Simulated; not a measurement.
CdS (4 atoms in the cell), run with an electronic-structure code.

```
crystal:
  lattice:
    - [7.93123689, 0.0, 0.0]
    - [-3.96561845, 6.86865263, 0.0]
    - [0.0, 0.0, 12.90281842]
  atoms:
    - { symbol: Cd, position: [0.3333333333333, 0.6666666666667, 0.0041671622] }
    - { symbol: Cd, position: [0.6666666666667, 0.3333333333333, 0.5041671622] }
    - { symbol: S, position: [0.3333333333333, 0.6666666666667, 0.3808328378] }
    - { symbol: S, position: [0.6666666666667, 0.3333333333333, 0.8808328378] }
basis:
  ecutwfc: 420
  ecutrho_ratio: 4
kpoints:
  mp_grid: { grid: [10, 10, 6] }
hamiltonian:
  xc: pbe
scf:
  occupations: { method: gaussian, width: 0.05 }
  max_iter: 100
output:
  forces: true
  stress: true
```

Launched with:
```bash
dft run input.yaml --threads 4 --pin off --max-ram 7168MiB --backend cpu --events-out ev --progress --plain --runs-dir out
```

> What does the convergence history look like?

It converged, after 13 iterations. The residual comes down, with one marked jump up, by a factor of about 50, at step 10. The input holds a fault (a lattice typed in bohr). The SCF closed all the same, which doesn't make the results meaningful for the real system.

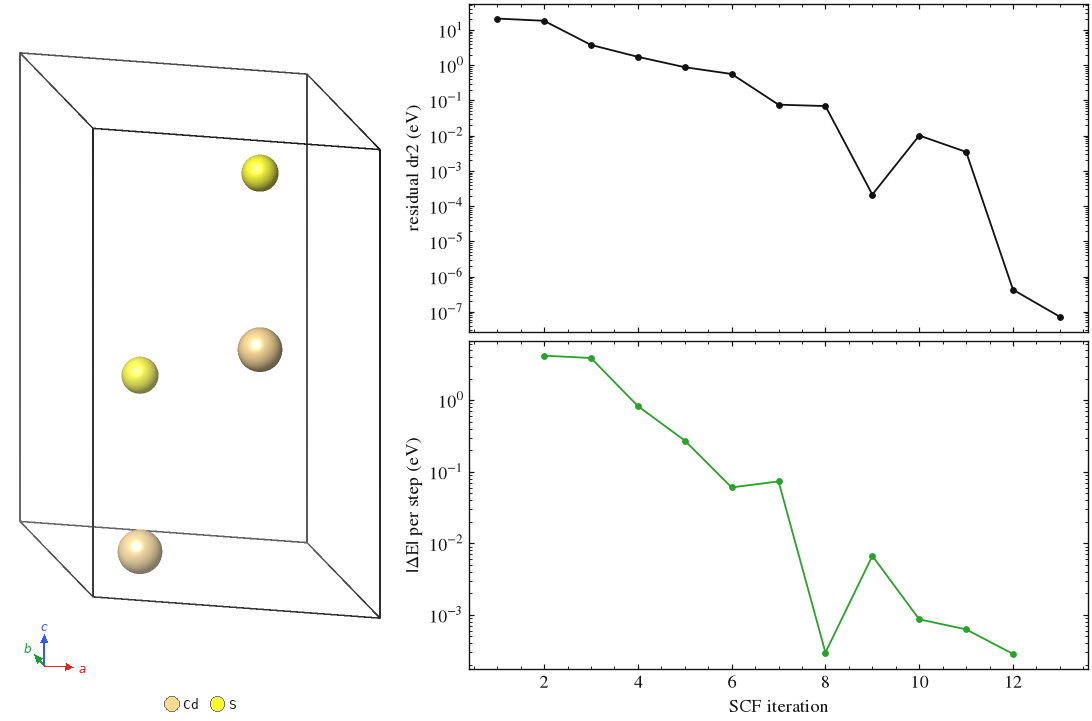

Beside the plot: the structure in its conventional cell.

SCF iterations of a calculation: density residual dr2, step-to-step change of the Harris–Foulkes energy. Energy differences below 3 × 10⁻⁶ eV aren't drawn. The starting density is a sum of atomic densities corrected by a trained network.
